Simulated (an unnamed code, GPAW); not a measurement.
# Accuracy in the optics of TePtSe (model structure)

Aim: to see which settings the spectrum of TePtSe (model structure) depends on. The cell was made here by substitution or stacking, whether or not such a phase is known. The cell is first relaxed with the unnamed code.

Calculated with GPAW 26.7.0; DFT, LDA, plane-wave PAW (GPAW data sets), scalar-relativistic, RPA, optical limit.

### 1. The structure

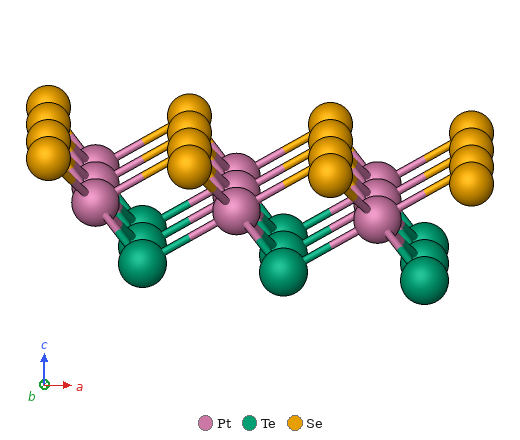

Start, viewed nearly edge on; platinum pink, tellurium teal, selenium orange. 3×3×1 cells are drawn. Bonds to atoms that aren't drawn are left out. Some periodic images of atoms are drawn too.

The cell holds 3 atoms: 1 Pt, 1 Te and 1 Se. Its edges and angles: a = 3.852 Å, b = 3.852 Å, c = 28.796 Å, α = 90.0°, β = 90.0°, γ = 120.0°. The Te of the upper face replaced by Se in a single layer of Te2Pt. Vacuum lies along c. The height across the vacuum is the one that the program set for its solve, not the one typed.

Structure file:

```cif
data_structure
_symmetry_space_group_name_H-M 'P 1'
_symmetry_Int_Tables_number 1
_cell_length_a 3.8523
_cell_length_b 3.8523
_cell_length_c 28.7965
_cell_angle_alpha 90.000
_cell_angle_beta 90.000
_cell_angle_gamma 120.000
_cell_volume 370.10
loop_
_atom_site_label
_atom_site_type_symbol
_atom_site_fract_x
_atom_site_fract_y
_atom_site_fract_z
_atom_site_occupancy
Pt1 Pt 0.33333 0.66667 0.32296 1
Te2 Te 0.66667 0.33333 0.27959 1
Se3 Se 0.00000 0.00000 0.36634 1
```

### 2. Relaxation

The structure was built or cut out here, so it is relaxed before any spectrum is computed.

This step: DFT, LDA, plane-wave PAW, default files, scalar-relativistic, relaxation (unnamed code).

Contents of input.yaml:

```yaml
crystal:
  lattice:
    - [3.85232524, 0.0, 0.0]
    - [-1.92616262, 3.33621152, 0.0]
    - [0.0, 0.0, 18.6005]
  atoms:
    - { symbol: Pt, position: [0.33333333, 0.66666667, 0.5] }
    - { symbol: Te, position: [0.66666667, 0.33333333, 0.43284462] }
    - { symbol: Se, position: [0.0, 0.0, 0.56715538] }
  periodic: [true, true, false]
kpoints:
  mp_grid: { grid: [7, 7, 1] }
scf:
  occupations: { method: fermi_dirac, width: 0.05 }
hamiltonian:
  xc: lda
output:
  forces: true
  stress: true
relax:
  f_tol: 0.02
  max_steps: 50
  cell: {}
```

Started as:

```bash
> dft run input.yaml --threads 1 --pin off --max-ram 4096MiB --backend cpu --events-out ev --progress --plain --runs-dir out
```

Numbers of over 12 decimals in the logs are rounded to 6 here.

The log of the run:

```text
[...]
F+E_penalty+E_count = -24456.28142351 eV   max|allowed force component| = 3.885e-4 eV/Å   (the final SCF, on the basis selected at the relaxed cell)
  cell:  # Å, volume = 362.2615 Å³
    - [3.811325, -1.5173187609217287e-18, 0]
    - [-1.905662, 3.300704, 0]
    - [0, 0, 28.796495]
  atoms:
    - { symbol: Pt, position: [0.333333, 0.666667, 0.324442] }
    - { symbol: Te, position: [0.666667, 0.333333, 0.275996] }
    - { symbol: Se, position: [1.7540748391389486e-18, 0, 0.368456] }
[key lines of the parts left out:]
SCF converged after 8 iterations
Free energy (F): -24456.281424 eV
Fermi energy:    -4.934511 eV
P = ½ c Tr σ = -0.0005 N/m
```

Run time: 54 s. Hardware: 1 thread of Arm Neoverse V2, shared host; peak memory 0.48 GiB.

With the open boundary the program solves in a cell lengthened to 28.8 Å along the normal; volumes below are of that cell.

Step by step:

```csv
step,energy less that of the first step (eV),largest force component (eV/Å),volume (Å³)
1,0.0000,1.3433,370.10
2,0.0287,1.3469,366.66
3,-0.0826,0.1313,366.54
4,-0.0857,0.0232,363.46
5,-0.0860,0.0223,362.17
6,-0.0860,0.0003,362.26
7*,-0.0856,0.0004,362.26
```

Relaxation steps marked * repeat the geometry before them on a plane-wave basis chosen anew for their cell, so energy and pressure can jump there. Relaxation step 2 was tried and not accepted.

Forces are held to the 6 operations that the run works with; a distortion that breaks them can't arise in this run.

```csv
cell as run,before,after,change
a (Å),3.852,3.811,-1.1 %
b (Å),3.852,3.811,-1.1 %
```

The atoms that moved most (Å, along periodic axes as changes of fractional coordinates times the final cell, across vacuum about the mean position):

```csv
atom,dx,dy,dz,length
Te2,0.000,0.000,-0.103,0.103
Se3,0.000,0.000,0.061,0.061
Pt1,0.000,0.000,0.043,0.043
```

Final coordinates:

```cif
data_structure
_symmetry_space_group_name_H-M 'P 1'
_symmetry_Int_Tables_number 1
_cell_length_a 3.8113
_cell_length_b 3.8113
_cell_length_c 28.7965
_cell_angle_alpha 90.000
_cell_angle_beta 90.000
_cell_angle_gamma 120.000
_cell_volume 362.26
loop_
_atom_site_label
_atom_site_type_symbol
_atom_site_fract_x
_atom_site_fract_y
_atom_site_fract_z
_atom_site_occupancy
Pt1 Pt 0.33333 0.66667 0.32444 1
Te2 Te 0.66667 0.33333 0.27600 1
Se3 Se 0.00000 0.00000 0.36846 1
```

The relaxation ends with a largest force component of 3.9e-4 eV/Å.

### 3. Ground state

First the ground state: is it a metal or has it a gap?

This step: DFT, LDA, plane-wave PAW (GPAW data sets), scalar-relativistic, ground state (GPAW 26.7.0).

The cell differs from the one that the last finished run ended in (c 28.796 → 18.601 Å).

Contents of gs.py:

```python
from ase import Atoms
from ase.dft.bandgap import bandgap
from gpaw import GPAW, PW, FermiDirac

atoms = Atoms(['Pt', 'Te', 'Se'],
              cell=[[3.81132486, 0.00000000, 0.00000000],
                    [-1.90566243, 3.30070415, 0.00000000],
                    [0.00000000, 0.00000000, 18.60050000]],
              scaled_positions=[[0.33333333, 0.66666667, 0.50343175],
                                [0.66666667, 0.33333333, 0.42842853],
                                [0.00000000, 1.00000000, 0.57157147]],
              pbc=[True, True, False])
atoms.calc = GPAW(mode=PW(450), xc='LDA', kpts={'size': (7, 7, 1), 'gamma': True},
                  occupations=FermiDirac(0.05), maxiter=150, txt='gs.txt')
print('energy (eV)', atoms.get_potential_energy())
print('Fermi level (eV)', atoms.calc.get_fermi_level())
print('valence electrons', atoms.calc.get_number_of_electrons())
print('gap (eV)', bandgap(atoms.calc, output=None)[0])
print('direct gap (eV)', bandgap(atoms.calc, direct=True, output=None)[0])
atoms.calc.write('gs.gpw')
```

Started as:

```bash
> OMP_NUM_THREADS=1 python gs.py
```

The log of the run:

```text
__  _  _
 | _ |_)|_||  |
 |__||  | ||/\| - 26.7.0

Versions:
  Python: 3.12.14
  ASE:    3.29.0
  Numpy:  2.5.5
  Scipy:  1.18.1
  Libxc:  7.0.0

Input parameters:
  mode=PW(ecut=450.000000),
  kpts=MonkhorstPack(size=(7, 7, 1), gamma=True),
  maxiter=150,
  occupations=Occupations(name='fermi-dirac', width=0.05, fixmagmom=False),
  xc=XC(name='LDA')

Diagonalizing LCAO Hamiltonian
Converting LCAO to pw mode

[...]
|         18 |         3.450 |     0.000 |
|         19 |         3.855 |     0.000 |

Gap: 0.974 eV
Transition (v -> c):
  (s=0, k=0, n=13, [0.00, 0.00, 0.00]) -> (s=0, k=6, n=14, [0.43, 0.29, 0.00])
Direct/indirect transitions are different
Direct gap: 1.520 eV
Transition at: (s=0, k=2, n=13, [0.29, -0.14, 0.00])
vacuum-level: 3.708  # V

--- standard output ---
energy (eV) -16.783199
Fermi level (eV) -1.238504
valence electrons 28.0
gap (eV) 0.974441
direct gap (eV) 1.520434
[key lines of the parts left out:]
Converged in 14 steps
Free energy:     -16.783204
dipole moment: (-6.212811, -12.654288, -0.074369)  # |e|*Ang
```

Numbers from this step:

| Property | Result |
| --- | --- |
| energy | -16.78 eV |
| Fermi energy | -1.239 eV |
| gap on the k-mesh | 0.9744 eV |
| direct gap on the mesh | 1.520 eV |
| electrons | 28 |

There is a gap, 0.97 eV on this mesh (points off the mesh can give less), so no carriers' term is needed.

### 4. Bands for the response

At the fixed density, many empty bands are solved on the mesh of the response, since the spectrum sums over them.

This step: DFT, LDA, plane-wave PAW (GPAW data sets), scalar-relativistic, bands at fixed density (GPAW 26.7.0).

Contents of nscf.py:

```python
from ase.dft.bandgap import bandgap
from gpaw import GPAW, FermiDirac

calc = GPAW('gs.gpw').fixed_density(kpts={'size': (18, 18, 1), 'gamma': True}, nbands=59, convergence={'bands': 53},
                                    occupations=FermiDirac(0.001), txt='nscf.txt')
print('gap (eV)', bandgap(calc, output=None)[0])
print('direct gap (eV)', bandgap(calc, direct=True, output=None)[0])
print('top band over the Fermi level (eV)', min(calc.get_eigenvalues(kpt=k)[52] for k in range(len(calc.get_ibz_k_points()))) - calc.get_fermi_level())
calc.write('full.gpw', mode='all')
```

Started as:

```bash
> OMP_NUM_THREADS=1 python nscf.py
```

The log of the run:

```text
Diagonalizing LCAO Hamiltonian
Converting LCAO to pw mode
convergence criteria:
- Maximum integral of absolute [eigenst]ate change: 4e-08 eV^2 / valence electron
maximum number of iterations: 150

SCF iterations
|iter     |      energy | eigst |  dens |
|iter:   1||             | +3.49 |       |
|iter:   2||             | +2.07 |       |
|iter:   3||             | +1.11 |       |
[...]
|iter:  13||             | -6.92 |       |
|iter:  14||             | -7.39 |       |
|iter:  15||             | -7.76c|       |
SCF steps: 15
  __  _  _
 | _ |_)|_||  |
 |__||  | ||/\| - 26.7.0

Versions:
  Python: 3.12.14
  ASE:    3.29.0
  Numpy:  2.5.5
  Scipy:  1.18.1
  Libxc:  7.0.0

Input parameters:
  mode=PW(ecut=450.000000),
  convergence={'bands': 53},
  gpts=array([20, 20, 96]),
  kpts=MonkhorstPack(size=(18, 18, 1), gamma=True),
  maxiter=150,
  nbands=59,
  occupations=Occupations(name='fermi-dirac', width=0.001, fixmagmom=False),
  parallel={},
  xc=XC(name='LDA')

--- standard output ---
gap (eV) 0.971850
direct gap (eV) 1.218613
top band over the Fermi level (eV) 17.624059
```

Read-outs, printed or worked out from the files:

* gap on the k-mesh: 0.9718 eV
* direct gap on the mesh: 1.219 eV

### 5. Dielectric function, RPA

Local fields let the induced charge screen the field inside the cell, which as a rule lowers ε, most along directions where the density is uneven.

This step: DFT, LDA, plane-wave PAW (GPAW data sets), scalar-relativistic, RPA, optical limit (GPAW 26.7.0).

Contents of df.py:

```python
from gpaw.response.df import DielectricFunction

df = DielectricFunction('full.gpw', frequencies={'type': 'nonlinear', 'domega0': 0.03, 'omega2': 8},
                        ecut=80,
                        eta=0.1,
                        nbands=53,
                        truncation='2D',
                        txt='df.txt')
for direction in ['x', 'z']:
    df.get_polarizability(xc='RPA', direction=direction, filename=f'df_{direction}.csv')
```

Started as:

```bash
> OMP_NUM_THREADS=1 python df.py
```

The log of the run:

```text
Using integrator: PointIntegrator
NonLinearFrequencyDescriptor(from 0.000 to 72.933 eV, 510 points)
Nonperiodic BCs:  [False False  True]
Using integrator: PointIntegrator
NonLinearFrequencyDescriptor(from 0.000 to 72.933 eV, 510 points)
Nonperiodic BCs:  [False False  True]

Calculating chi0 body with:
    Ground state adapter containing:
    Number of spins: 1
    Number of kpoints: 324
    Number of irreducible kpoints: 37
    Number of completely occupied states: 14
    Number of partially occupied states: 14

    Linear response parametrization:
    q_c: [0.0, 0.0, 0.0]
[...]
Calculating chi0 optical extensions with:
    Ground state adapter containing:
    Number of spins: 1
    Number of kpoints: 324
    Number of irreducible kpoints: 37
    Number of completely occupied states: 14
    Number of partially occupied states: 14

    Linear response parametrization:
    Number of frequency points: 510
    Planewave cutoff: 80.0
    Number of bands: 53
    Number of planewaves: 381
    Broadening (eta): 0.1
Integrating chi0 head and wings.

Symmetries of q_c:
    Direct symmetries (Uq -> q): 6
    Indirect symmetries (TUq -> q): 6
In total 12 allowed symmetries.

37 groups of equivalent kpoints. 88.580247% reduction.

Integral kind: spectral function wings
```

This step gave:

```
static polarisability along x : 8.804 Å
```

The absorbance of the free sheet, E ∥ x has structure finer than the step of the table below, so its rows give means over 1 eV, whole bins alone (the curve runs from 0 to 17.6 eV). Peaks (eV: height): 1.6: 13.2, 1.8: 11.9, 2.9: 10.9, 5.8: 15.5, 6.7: 15.1, 11.3: 9.36.

Sum at mesh points, not converged in k; values under the direct gap are tails of Lorentzian lines. Table of absorbance of the free sheet, E ∥ x by photon energy; means over each step:

```csv
photon energy (eV),"absorbance of the free sheet, E ∥ x (%)"
1,3.28
2,9.67
3,9.49
4,7.64
5,8.70
6,13.8
7,10.7
8,5.73
9,6.01
10,6.47
11,7.96
12,6.99
13,6.19
14,5.14
15,4.79
16,4.64
17,3.80
```

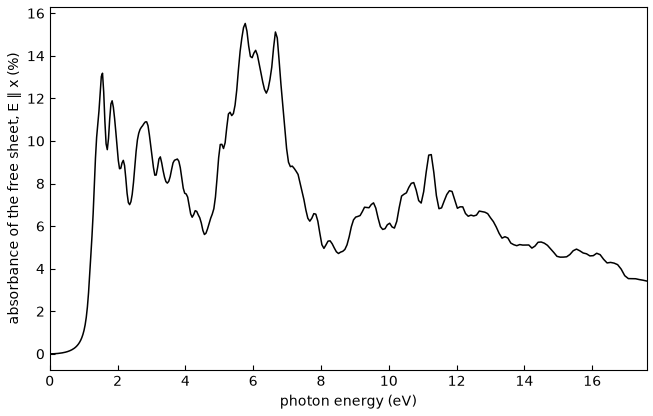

Absorbance of the free sheet, E ∥ x against photon energy.

### 6. Local-field cutoff, 15 eV

Local fields come from the short-wavelength part of the response; the cutoff sets how many plane waves describe it.

Contents of df.py:

```python
from gpaw.response.df import DielectricFunction

df = DielectricFunction('full.gpw', frequencies={'type': 'nonlinear', 'domega0': 0.03, 'omega2': 8},
                        ecut=15,
                        eta=0.1,
                        nbands=53,
                        truncation='2D',
                        txt='df.txt')
for direction in ['z']:
    df.get_polarizability(xc='RPA', direction=direction, filename=f'df_{direction}.csv')
```

Started as:

```bash
> OMP_NUM_THREADS=1 python df.py
```

The log of the run:

```text
Using integrator: PointIntegrator
NonLinearFrequencyDescriptor(from 0.000 to 72.933 eV, 510 points)
Nonperiodic BCs:  [False False  True]
Using integrator: PointIntegrator
NonLinearFrequencyDescriptor(from 0.000 to 72.933 eV, 510 points)
Nonperiodic BCs:  [False False  True]

Calculating chi0 body with:
    Ground state adapter containing:
    Number of spins: 1
    Number of kpoints: 324
    Number of irreducible kpoints: 37
    Number of completely occupied states: 14
    Number of partially occupied states: 14

    Linear response parametrization:
    q_c: [0.0, 0.0, 0.0]
[...]
Calculating chi0 optical extensions with:
    Ground state adapter containing:
    Number of spins: 1
    Number of kpoints: 324
    Number of irreducible kpoints: 37
    Number of completely occupied states: 14
    Number of partially occupied states: 14

    Linear response parametrization:
    Number of frequency points: 510
    Planewave cutoff: 15.0
    Number of bands: 53
    Number of planewaves: 29
    Broadening (eta): 0.1
Integrating chi0 head and wings.

Symmetries of q_c:
    Direct symmetries (Uq -> q): 6
    Indirect symmetries (TUq -> q): 6
In total 12 allowed symmetries.

37 groups of equivalent kpoints. 88.580247% reduction.

Integral kind: spectral function wings
```

The local-field cutoff is low, so local fields may not be converged.

The runs together. The Im polarisability per area by photon energy; read off at these points:

```csv
photon energy (eV),base run (Å),"local-field cutoff, 15 eV (Å)"
0.0,0,0
1.0,0.00199,0.00219
2.0,0.0290,0.0315
3.0,0.0257,0.0253
4.0,0.0593,0.0574
5.0,0.0682,0.0667
6.0,0.100,0.0978
7.0,0.133,0.133
8.0,0.131,0.145
9.0,0.121,0.102
10.0,0.159,0.131
11.0,0.196,0.177
12.0,0.235,0.220
12.5,0.298,0.272
13.0,0.253,0.228
13.6,0.308,0.261
14.0,0.251,0.233
15.0,0.267,0.235
16.0,0.350,0.377
16.7,0.469,0.477
17.0,0.462,0.472
17.4,0.464,0.496
```

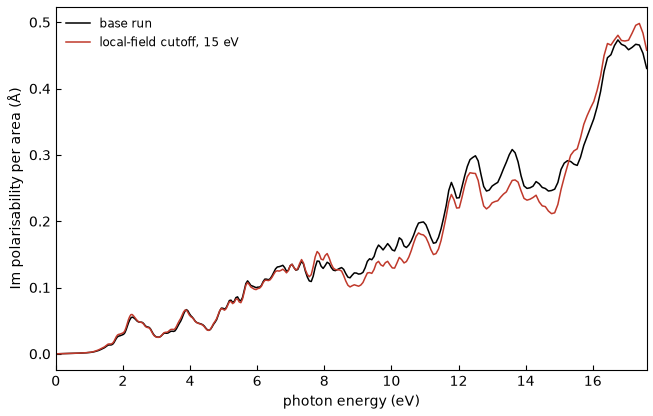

Im polarisability per area against photon energy.

### 7. Tetrahedron sum

Another way to do the sum over the zone.

Contents of df.py:

```python
from gpaw.response.df import DielectricFunction

df = DielectricFunction('full.gpw', frequencies={'type': 'nonlinear', 'domega0': 0.03, 'omega2': 8},
                        ecut=80,
                        eta=0.1,
                        nbands=53,
                        truncation='2D',
                        integrationmode='tetrahedron integration',
                        txt='df.txt')
for direction in ['x']:
    df.get_polarizability(xc='RPA', direction=direction, filename=f'df_{direction}.csv')
```

Started as:

```bash
> OMP_NUM_THREADS=1 python df.py
```

The log of the run:

```text
Using integrator: TetrahedronIntegrator
NonLinearFrequencyDescriptor(from 0.000 to 72.933 eV, 510 points)
Nonperiodic BCs:  [False False  True]
Using integrator: TetrahedronIntegrator
NonLinearFrequencyDescriptor(from 0.000 to 72.933 eV, 510 points)
Nonperiodic BCs:  [False False  True]

Calculating chi0 body with:
    Ground state adapter containing:
    Number of spins: 1
    Number of kpoints: 324
    Number of irreducible kpoints: 37
    Number of completely occupied states: 14
    Number of partially occupied states: 14

    Linear response parametrization:
[...]
37 groups of equivalent kpoints. 88.580247% reduction.

Calculating chi0 optical extensions with:
    Ground state adapter containing:
    Number of spins: 1
    Number of kpoints: 324
    Number of irreducible kpoints: 37
    Number of completely occupied states: 14
    Number of partially occupied states: 14

    Linear response parametrization:
    Number of frequency points: 510
    Planewave cutoff: 80.0
    Number of bands: 53
    Number of planewaves: 381
    Broadening (eta): 0.1
Integrating chi0 head and wings.

Symmetries of q_c:
    Direct symmetries (Uq -> q): 6
    Indirect symmetries (TUq -> q): 6
In total 12 allowed symmetries.

37 groups of equivalent kpoints. 88.580247% reduction.
```

Numbers from this step:

| Quantity | Value |
| --- | --- |
| static polarisability along x | 8.374 Å |

The tetrahedron sum gives smoother curves; where it departs from the point sum, at least one of the two isn't converged on this mesh.

The absorbance of the free sheet has structure finer than the step of the table below, so its rows give means over 1 eV, whole bins alone (the curve runs from 0 to 17.6 eV). Peaks (eV: height): base run 1.6: 13.2, 1.8: 11.9, 2.9: 10.9, 5.8: 15.5, 6.7: 15.1, 11.3: 9.36; tetrahedron sum 1.6: 11.0, 2.7: 10.6, 5.8: 14.8, 11.3: 8.35.

The runs together. Table of absorbance of the free sheet by photon energy; means over each step:

```csv
photon energy (eV),base run (%),tetrahedron sum (%)
1,3.28,2.77
2,9.67,9.79
3,9.49,9.83
4,7.64,7.42
5,8.70,8.95
6,13.8,13.8
7,10.7,10.2
8,5.73,6.14
9,6.01,6.00
10,6.47,6.63
11,7.96,7.47
12,6.99,6.87
13,6.19,6.05
14,5.14,5.06
15,4.79,4.70
16,4.64,4.60
17,3.80,3.83
```

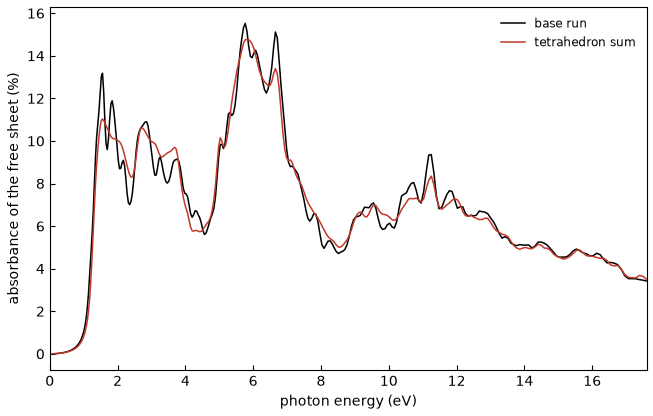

Absorbance of the free sheet against photon energy.

The static polarisability goes from 8.80 to 8.37 Å.

(Continued in part 2 of 2.)

[Machine, clock and banner lines and Python warnings are left out of the logs.]

[Logs are printed without paths, hosts, clocks, repeated set-up lines and the standing remarks that a program may print on its own settings, such as how far it seeks lower states.]

[Hosts, paths, dates, database ids (printed as entryN), source tags and the programs' standing remarks are cut or masked in the printed files.]
